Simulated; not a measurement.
# C (Fd-3m):Zn_C, thermodynamic levels from a 128-atom cell

Aim: at which Fermi levels does Zn_C in C (Fd-3m) change its charge? The model is a cell of 128 host atoms with 1 C taken out and 1 Zn put in.

Calculated with an electronic-structure code; place-levels on PBEsol runs: charge-transition levels and formation energies with image-charge correction and potential alignment at the atomic sites; PAW set soft_1.

Experimental background.

For C, diamond (bulk crystal), “Fermi level pinning by defects can explain the large reported carbon 1s binding energy variations in diamond” (2019, arxiv:1902.02958) quotes earlier work: band gap (band gap, experimental literature value) 5.5 eV [literature value quoted in passing in the introduction; temperature not stated].

## Step 1: The starting structure

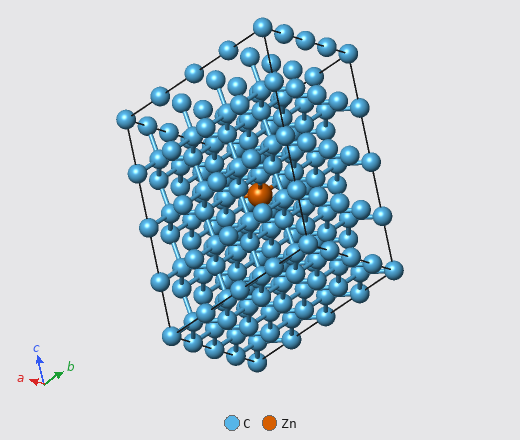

Start, viewed slightly off an axis; carbon blue, zinc orange. Bonds to atoms that aren't drawn are left out. Some periodic images of atoms are drawn too.

The cell holds 128 atoms: 127 C and 1 Zn. Its edges and angles: a = 10.052 Å, b = 10.052 Å, c = 10.052 Å, α = 60.0°, β = 60.0°, γ = 60.0°. It derives from C (space group Fd-3m). Nearest the centre at fractional (0.500, 0.500, 0.500): Zn85 at 0.00 Å, C86 at 1.54 Å, C54 at 1.54 Å, C78 at 1.54 Å, C84 at 1.54 Å, C53 at 2.51 Å, C55 at 2.51 Å, C83 at 2.51 Å.

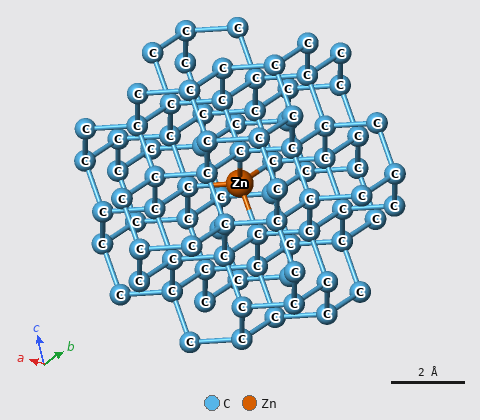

The atoms within 5 Å of the centre.

Known beforehand: the electronic dielectric constant, 5.87, and the static one, 5.87, from a response run on this crystal (DFPT, PBEsol) at that run's own cell.

The cell's shortest repeat is 10.1 Å.

## Step 2: The runs of each charge state

A transition level is the Fermi level at which two charge states cost the same, so each charge needs its own total energy, at its own relaxed structure.

Each atom starts 0.05 Å or so off its site in a random direction: a symmetric start keeps its symmetry, and would miss off-centre moves and Jahn–Teller distortions. Forces are taken at one point at (¼, ¼, ¼). The cell holds 2 electrons more than the neutral one, with a uniform background that keeps it neutral on the whole.

The sampling was tested on the host first: at the k-points planned (1x1x1 shifted 0.25 0.25 0.25) its energy lies 0.034 eV an atom from the dense-mesh value, so the final energies take a denser sampling.

One of the inputs; charge, spin and start change from state to state.

qm2.relax/input.yaml reads:

```yaml
crystal:
  lattice:
    - [0.0, 1.77688093, 1.77688093]
    - [1.77688093, 0.0, 1.77688093]
    - [1.77688093, 1.77688093, 0.0]
  atoms:
    - { symbol: C, position: [0.0, 0.0, 0.0] }
    - { symbol: C, position: [0.25, 0.25, 0.25] }
  supercell: [4, 4, 4]
  defects: [{ substitution: { at: 84, symbol: Zn } }]
total_charge: -2
basis:
  ecutwfc: 420
  xc_grid: 2
hamiltonian:
  xc: pbesol
  pseudopotentials: { kind: paw, paw: { folder: soft_1 }, xc_functional: pbe }
kpoints:
  mp_grid: { grid: [1, 1, 1], shift: [0.25, 0.25, 0.25] }
scf:
  occupations: { method: fixed }
  max_iter: 80
output:
  forces: true
  charged_corrections: { epsilon: 5.87, static_epsilon: 5.87 }
relax:
  f_tol: 0.02
  max_steps: 80
  random_displacement: { amplitude: 0.05, seed: 9095 }
checkpoint:
  write: "../qm2.relax.run"
  compress: false
  write_wavefunctions: true
  write_every: 100000
```

Run with:

```
$ dft run input.yaml --threads 4 --pin off --max-ram 15073MiB --backend cpu --events-out ev --progress --plain --runs-dir out
```

The relaxed structure is kept and the sampling changed to a 2×2×2 shifted mesh.

The run of this state that the levels use, under PBEsol:

qm2.point/input.yaml reads:

```yaml
crystal:
  checkpoint: "../qm2.relax.run"
  host: checkpoint
total_charge: -2
basis:
  ecutwfc: 420
  xc_grid: 2
hamiltonian:
  xc: pbesol
  pseudopotentials: { kind: paw, paw: { folder: soft_1 }, xc_functional: pbe }
kpoints:
  mp_grid: { grid: [2, 2, 2], shift: [0.5, 0.5, 0.5] }
scf:
  occupations: { method: fermi_dirac, width: 0.01 }
  max_iter: 80
output:
  forces: true
  eigenvalues: true
  charged_corrections:
    epsilon: 5.87
    static_epsilon: 5.87
    defect_position: [0.5, 0.5, 0.5]
  eigenstates: { localisation: true }
  populations: true
checkpoint:
  read: "../qm2.relax.run"
  write: "../qm2.point.run"
  compress: false
  write_wavefunctions: false
  write_every: 100000
```

Relaxations under PBEsol at one point at (¼, ¼, ¼); times on 4 threads of Arm Neoverse V1, shared host:

| charge | moment (μB) | occupations | outcome | steps | largest displacement against the far atoms (Å) | time |
| --- | --- | --- | --- | --- | --- | --- |
| −2 | 0 | fixed | converged | 6 | 0.25 | 94 s |
| −1 | 1 | fixed | converged | 10 | 0.25 | 5.9 min |
| 0 | 0 | fixed | converged | 9 | 0.26 | 2.8 min |
| 0 | 2 | fixed | converged | 8 | 0.26 | 4.9 min |
| +1 | 1 | fixed | converged | 8 | 0.28 | 6.4 min |
| +1 | 3 | fixed | converged | 6 | 0.27 | 3.6 min |

Single points under PBEsol at a 2×2×2 shifted mesh; times on 4 threads of Arm Neoverse V1, shared host:

| charge | moment (μB) | occupations | outcome | time |
| --- | --- | --- | --- | --- |
| −2 | 0 | fermi-dirac | converged | 87 s |
| −1 | 1 | fermi-dirac | converged | 5.2 min |
| 0 | 0 | fermi-dirac | converged | 2.2 min |
| 0 | 2 | fermi-dirac | converged | 5.1 min |
| +1 | 1 | fermi-dirac | converged | 5.6 min |
| +1 | 3 | fermi-dirac | converged | 4.7 min |

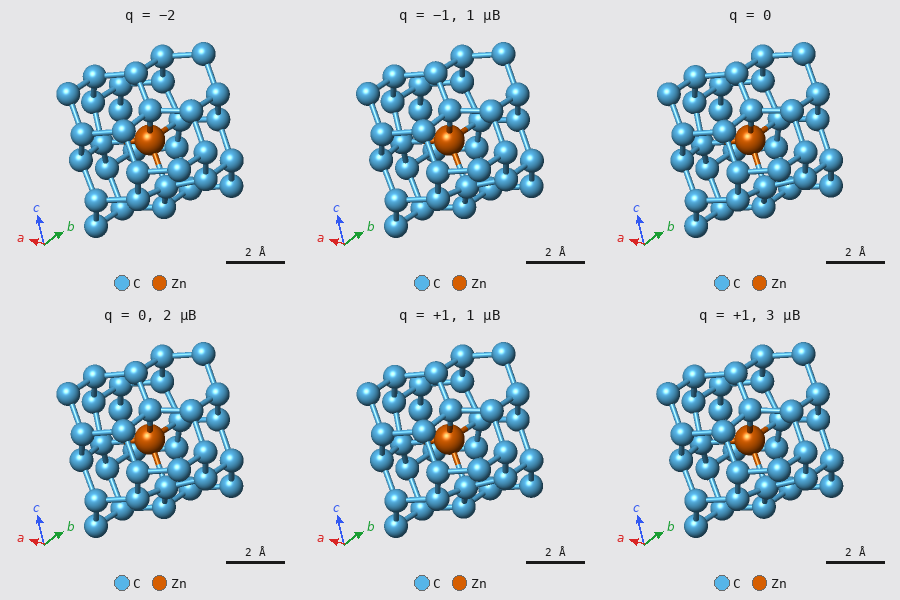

The structures near the centre after relaxation with PBEsol, by charge.

Distances (Å) from Zn85 to the nearest atoms after relaxation with PBEsol:

| charge | moment (μB) | 1. | 2. | 3. | 4. | 5. | 6. |
| --- | --- | --- | --- | --- | --- | --- | --- |
| −2 | 0 | C 1.78 | C 1.78 | C 1.78 | C 1.78 | C 2.55 | C 2.55 |
| −1 | 1 | C 1.77 | C 1.78 | C 1.78 | C 1.81 | C 2.52 | C 2.52 |
| 0 | 0 | C 1.78 | C 1.79 | C 1.79 | C 1.81 | C 2.52 | C 2.52 |
| 0 | 2 | C 1.76 | C 1.81 | C 1.81 | C 1.81 | C 2.53 | C 2.53 |
| +1 | 1 | C 1.77 | C 1.81 | C 1.82 | C 1.82 | C 2.51 | C 2.52 |
| +1 | 3 | C 1.81 | C 1.81 | C 1.81 | C 1.81 | C 2.55 | C 2.55 |

## Step 3: place-levels, PBEsol

A charged cell interacts with its images and the background, and its potential has another zero than the host's. place-levels removes the first by a point-charge model, screened by the static dielectric constant since the ions have relaxed around the charge, and the second by comparing potentials at atoms far from the defect.

The host is a run of the defect-free crystal in the same cutoffs, grids and k-points, so that basis and sampling errors cancel in part in the differences. The host is run in a cell of 2 atoms on a matching mesh. Its band edges are searched through the zone by a band path, so the gap is smaller than, or equal to, that on the mesh. Chemical potentials are energies per atom of C (diamond) and Zn (hcp), run with the same functional and cutoff. Carbon is taken as diamond, which semilocal functionals can put about 0.1 eV an atom over graphite.

levels.point.yaml reads:

```yaml
host:
  run: host.point.run
states: [qm2.point.run, qm1_M1.point.run, q0.point.run, q0_M2.point.run, qp1_M1.point.run, qp1_M3.point.run]
geometry_from:
  qm2.point.run: qm2.relax.run
  qm1_M1.point.run: qm1_M1.relax.run
  q0.point.run: q0.relax.run
  q0_M2.point.run: q0_M2.relax.run
  qp1_M1.point.run: qp1_M1.relax.run
  qp1_M3.point.run: qp1_M3.relax.run
  host.point.run: host.relax.run
chemical_potentials:
  C:
    energy: -246.668769
    dataset: "<sha256 of the dataset>"
  Zn:
    energy: -3280.905506
    dataset: "<sha256 of the dataset>"
epsilon: 5.87
static_epsilon: 5.87
vertical:
  - { from: qm2.point.run, to: qm2.point_neutral.run }
  - { from: qm1_M1.point.run, to: qm1_M1.point_neutral.run }
  - { from: qp1_M1.point.run, to: qp1_M1.point_neutral.run }
  - { from: qp1_M3.point.run, to: qp1_M3.point_neutral.run }
```

Run with:

```
$ dft place-levels levels.point.yaml -- --threads 4 --pin off --max-ram 15073MiB
```

Numbers of over 12 decimals in the logs are rounded to 6 here.

What it wrote:

```text
[... repeated set-up lines and file paths are left out, and long positions are rounded to six places ...]
(+1/0) 0.388 eV above the valence edge, 3.631 eV under the conduction edge
(0/-1) 1.486 eV above the valence edge, 2.533 eV under the conduction edge
(-1/-2) 2.687 eV above the valence edge, 1.332 eV under the conduction edge
formation energy of charge +1: +9.455 eV with the Fermi level at the valence edge
formation energy of charge 0: +9.843 eV with the Fermi level at the valence edge
formation energy of charge -1: +11.330 eV with the Fermi level at the valence edge
formation energy of charge -2: +14.017 eV with the Fermi level at the valence edge
vertical -2 to 0: no energy, since no alignment is typed
  the change from vertical[0].from (qm2.point.run) to vertical[0].to (qm2.point_neutral.run): by its potential at epsilon 5.87 it stands at 0.523 0.522 0.523, with an rms radius of about 2.2 Å (1.3 1.3 1.3 Å across the planes of the cell's vectors); [...]
vertical -1 to 0: no energy, since no alignment is typed
  the change from vertical[1].from (qm1_M1.point.run) to vertical[1].to (qm1_M1.point_neutral.run): by its potential at epsilon 5.87 it stands at 0.527 0.529 0.528, with an rms radius of about 2.3 Å (1.3 1.3 1.3 Å across the planes of the cell's vectors); [...]
vertical +1 to 0: no energy, since no alignment is typed
  the change from vertical[2].from (qp1_M1.point.run) to vertical[2].to (qp1_M1.point_neutral.run): by its potential at epsilon 5.87 it stands at 0.541 0.537 0.541, with an rms radius of about 2.4 Å (1.4 1.4 1.4 Å across the planes of the cell's vectors); [...]
vertical +1 to 0: no energy, since no alignment is typed
  the change from vertical[3].from (qp1_M3.point.run) to vertical[3].to (qp1_M3.point_neutral.run): by its potential at epsilon 5.87 it stands at 0.528 0.527 0.527, with an rms radius of about 2.1 Å (1.2 1.2 1.2 Å across the planes of the cell's vectors); [...]
  edges by pbesol, gap 4.020 eV; the host is sampled to repeats of 20.10 Å
  the defect's cells are sampled to repeats of 20.10 Å, like sampling
  charge +1: -34611.9177 eV with its correction of +0.437 eV, at epsilon 5.87, aligned at sites: +0.0413 eV, mean over 41 atomic sites at or beyond 5.03 Å from the defect at [0.5000, 0.5000, 0.5000], with +0.000000 for the charge's moments and without [...]
  charge 0: +0.000 eV for its dipole among its images, +0.000 omitted
  charge -1: -34582.9752 eV with its correction of +0.238 eV, at epsilon 5.87, aligned at sites: +0.1573 eV, mean over 41 atomic sites at or beyond 5.03 Å from the defect at [0.5000, 0.5000, 0.5000], with +0.000000 for the charge's moments and without [...]
  states[1] (qm1_M1.point.run): levels filled in part (TS 0.002 eV): its energy is of no whole electron's
  charge -2: -34566.7540 eV with its correction of +1.190 eV, at epsilon 5.87, aligned at sites: +0.1964 eV, mean over 41 atomic sites at or beyond 5.03 Å from the defect at [0.5000, 0.5000, 0.5000], with +0.000000 for the charge's moments and without [...]
  charge +1: states[5] (qp1_M3.point.run) stands 0.126 eV higher, with a moment of 3.00 μB against 1.00
  charge 0: states[2] (q0.point.run) stands 0.051 eV higher, with a moment of 0.00 μB against 2.00
  states[2] (q0.point.run): levels filled in part (TS 0.006 eV): its energy is of no whole electron's
  of states[4] (qp1_M1.point.run): it parts from the run at its places by a charge that spreads by about 1.4 Å along one vector (1.4 Å or more is wide), by its potential at epsilon 5.87, taken for that of held ions (one typed too small widens it), where the [...]
  of states[0] (qm2.point.run): it parts from the run that its charge is read beside by 2 carriers, of which the mean alone is read, by its potential at epsilon 5.87, taken for that of held ions (one typed too small widens it): that is narrow, but one of them [...]
  of states[5] (qp1_M3.point.run): its moments are held at its close (magnetization.spin_locking), by a field of 0.053 eV a Bohr magneton, and its energy and levels are of the state that this holds: a run that lets them go can end lower
  of vertical[0].from (qm2.point.run): it parts from the run that its charge is read beside by 2 carriers, of which the mean alone is read, by its potential at epsilon 5.87, taken for that of held ions (one typed too small widens it): that is narrow, but one [...]
  vertical[0].to (qm2.point_neutral.run): levels filled in part (TS 0.019 eV): its energy is of no whole electron's
  vertical[1].from (qm1_M1.point.run): levels filled in part (TS 0.002 eV): its energy is of no whole electron's
  vertical[1].to (qm1_M1.point_neutral.run): levels filled in part (TS 0.008 eV): its energy is of no whole electron's
  of vertical[2].from (qp1_M1.point.run): it parts from the run at its places by a charge that spreads by about 1.4 Å along one vector (1.4 Å or more is wide), by its potential at epsilon 5.87, taken for that of held ions (one typed too small widens it), [...]
  vertical[2].to (qp1_M1.point_neutral.run): levels filled in part (TS 0.001 eV): its energy is of no whole electron's
  of vertical[3].from (qp1_M3.point.run): its moments are held at its close (magnetization.spin_locking), by a field of 0.053 eV a Bohr magneton, and its energy and levels are of the state that this holds: a run that lets them go can end lower
  vertical[3].to (qp1_M3.point_neutral.run): levels filled in part (TS 0.019 eV): its energy is of no whole electron's
```

Run time: 1.1 s. Hardware: 4 threads of Arm Neoverse V1, shared host.

Levels between the charges placed, in eV above the valence top:

|  | gap (eV) | (+1/0) | (0/−1) | (−1/−2) |
| --- | --- | --- | --- | --- |
| PBEsol | 4.02 | 0.39 | 1.49 | 2.69 |

Corrections by state:

| charge | moment (μB) | image terms and alignment (eV) | band filling (eV) | ε used | over the lowest of its charge, as the program ranks them, band filling apart (eV) |
| --- | --- | --- | --- | --- | --- |
| +1 | 1.0 | 0.437 | - | 5.87 | 0.000 |
| 0 | 2.0 | 0.000 | - | - | 0.000 |
| −1 | 1.0 | 0.238 | - | 5.87 | 0.000 |
| −2 | 0.0 | 1.190 | - | 5.87 | 0.000 |
| +1 | 3.0 | 0.455 | - | 5.87 | 0.126 |
| 0 | 0.0 | 0.000 | - | - | 0.051 |

The charged structures listed were also run neutral, and place-levels reads from each pair, by the potential or the spins, how wide the charge is by which they differ; that can be the carrier of either run.

| charge | rms radius (Å) | spread where it is widest against the cell (Å) | wide from (Å) | reading |
| --- | --- | --- | --- | --- |
| +1 | 2.4 | 1.44 | 1.42 | wide |
| −1 | 2.3 | 1.33 | 1.42 | narrow |
| −2 | 2.2 | 1.27 | 1.42 | narrow |

The neutral runs of these pairs need not share the spin of the lowest neutral state, and very wide values only mean spread over the cell.

From the program's caveats on the states, each cut to its opening words:

- charge +1 (1 μB): it parts from the run at its places by a charge that spreads by about 1.4 Å along one vector (1.4 Å or more is wide), by its potential at epsilon 5.87, taken [...]
- charge −2: it parts from the run that its charge is read beside by 2 carriers, of which the mean alone is read, by its potential at epsilon 5.87, taken for that of held [...]
- charge −2: its alignment with the host at atomic sites is doubtful: the mean over the far sites moves by +0.0653 eV from their farther parts to their nearer, more than [...]
- charge +1 (3 μB): its moments are held at its close (magnetization.spin_locking), by a field of 0.053 eV a Bohr magneton, and its energy and levels are of the state that this [...]

Chemical potentials of the elements' reference phases, run alike. Formation energy by charge state (elemental references; gap 4.02 eV):

| charge | at valence top (eV) | at conduction bottom (eV) | correction included (eV) |
| --- | --- | --- | --- |
| +1 | 9.45 | 13.47 | 0.44 |
| 0 | 9.84 | 9.84 | 0.00 |
| −1 | 11.33 | 7.31 | 0.24 |
| −2 | 14.02 | 5.98 | 1.19 |

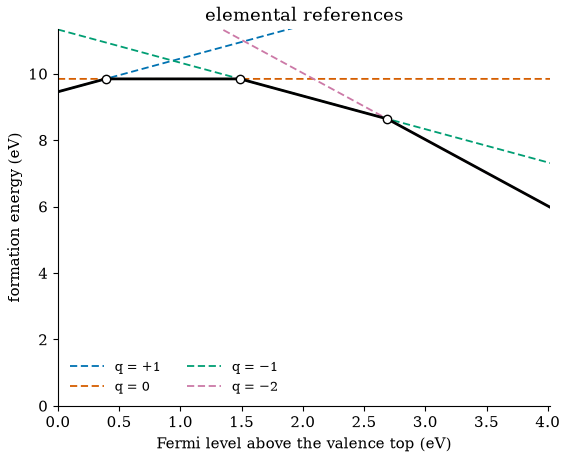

Formation energy against Fermi level; the thick line follows the lowest charge state and circles mark the transition levels.

Charge transition levels, in eV, zero at the valence-band top of the host:

|  | conduction bottom | valence top |
| --- | --- | --- |
| Zn_C | 4.02 | 0.00 |

|  | level | energy (eV) |
| --- | --- | --- |
| Zn_C | (+1/0) | 0.39 |
| Zn_C | (0/−1) | 1.49 |
| Zn_C | (−1/−2) | 2.69 |

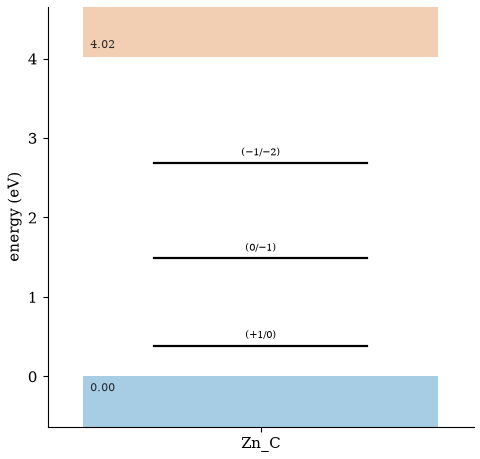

Charge transition levels. Shaded: valence and conduction bands.

## Step 4: Effect of the sampling

The relaxations' own energies give the levels at their sampling, for comparison.

levels.relax_mesh.yaml reads:

```yaml
host:
  run: host.relax.run
states: [qm2.relax.run, qm1_M1.relax.run, q0.relax.run, q0_M2.relax.run, qp1_M1.relax.run, qp1_M3.relax.run]
chemical_potentials:
  C:
    energy: -246.668769
    dataset: "<sha256 of the dataset>"
  Zn:
    energy: -3280.905506
    dataset: "<sha256 of the dataset>"
```

Run with:

```
$ dft place-levels levels.relax_mesh.yaml -- --threads 4 --pin off --max-ram 15073MiB
```

What it wrote:

```text
(+1/0) 0.449 eV above the valence edge, 3.562 eV under the conduction edge
(0/-1) 1.685 eV above the valence edge, 2.326 eV under the conduction edge
(-1/-2) 2.794 eV above the valence edge, 1.217 eV under the conduction edge
formation energy of charge +1: +9.053 eV with the Fermi level at the valence edge
formation energy of charge 0: +9.502 eV with the Fermi level at the valence edge
formation energy of charge -1: +11.187 eV with the Fermi level at the valence edge
formation energy of charge -2: +13.981 eV with the Fermi level at the valence edge
  edges by pbesol, gap 4.011 eV; the host is sampled to repeats of 10.05 Å
[... the lines on each state left out ...]
```

Wall time 0.34 s (4 threads).

Levels between neighbouring charges, in eV above the valence top:

|  | gap (eV) | (+1/0) | (0/−1) | (−1/−2) |
| --- | --- | --- | --- | --- |
| one point at (¼, ¼, ¼) | 4.01 | 0.45 | 1.68 | 2.79 |
| a 2×2×2 shifted mesh | 4.02 | 0.39 | 1.49 | 2.69 |

Going from one point at (¼, ¼, ¼) to a 2×2×2 shifted mesh moves the levels that carry no band-filling term by up to 0.20 eV and formation energies against the elements by up to 0.40 eV.

## Step 5: Summary of results

```
gap of the host                                                             : 4.02 eV (PBEsol)
level (plus 1/0)                                                            : 0.39 eV above the valence top
level (0/minus 1)                                                           : 1.49 eV above the valence top
level (minus 1/minus 2)                                                     : 2.69 eV above the valence top
lowest of the charges placed, just above the valence top (0.02 eV)          : +1
lowest of the charges placed, just below the conduction bottom (0.02 eV)    : −2
lowest formation energy at mid-gap of the charges run, elemental references : 9.32 eV
```

In words: Of the charges placed (−2, −1, 0 and +1), the lowest changes at 0.39 eV (+1/0), 1.49 eV (0/−1) and 2.69 eV (−1/−2) above the valence top, in a gap of 4.02 eV. (+1/0) lies nearer to a band edge than the share of the finite-size correction in it (0.44 eV), and that correction holds for a localised charge alone. Charges above +1 and below −2 were not placed, so these runs say nothing of levels that involve them. States placed: +1 at 1 μB and 3 μB; 0 at 2 μB and 0 μB; −1 at 1 μB; −2 at 0 μB. Other spin states or structures, where not listed, weren't placed. Zn is taken at its element; compounds, which aren't counted here, bound the chemical potentials and would shift these formation energies. Going from one point at (¼, ¼, ¼) to a 2×2×2 shifted mesh moves the levels that carry no band-filling term by up to 0.20 eV and formation energies against the elements by up to 0.40 eV. The program doubts the alignment of potentials for at least one state, a sign that the cell is small. What this leaves open: PBEsol makes the gap too small and tends to spread out bound carriers; force components of up to 0.57 eV/Å remain in a run at the final settings.

Comparison with the measured values:

```
                             quantity  measured           PBEsol
band gap (least gap of the host) (eV)       5.5  4.02 (-1.48 eV)
```

Measured values from arxiv:1902.02958 (2019).

**Verdict.** The band gap is off by -1.48 eV: a clear miss. Local and semilocal functionals usually give gaps below the measured ones. Zero-point and thermal motion shift the measured gap.

[Logs are printed without paths, hosts, clocks, repeated set-up lines and the standing remarks that a program may print on its own settings, such as how far it seeks lower states.]

[Hosts, paths, dates, database ids (printed as entryN), source tags and the programs' standing remarks are cut or masked in the printed files.]

[Where a table of states has a column of steps, it counts the stored structures, which are thinned; the runs took as many ionic steps or more.]

[A defect's name tells the site on which it was built; relaxed atoms can leave that site.]

[For some hosts the program warned that the k-mesh of the response run may be too coarse for force constants and the static dielectric constant; such warnings are not shown here.]
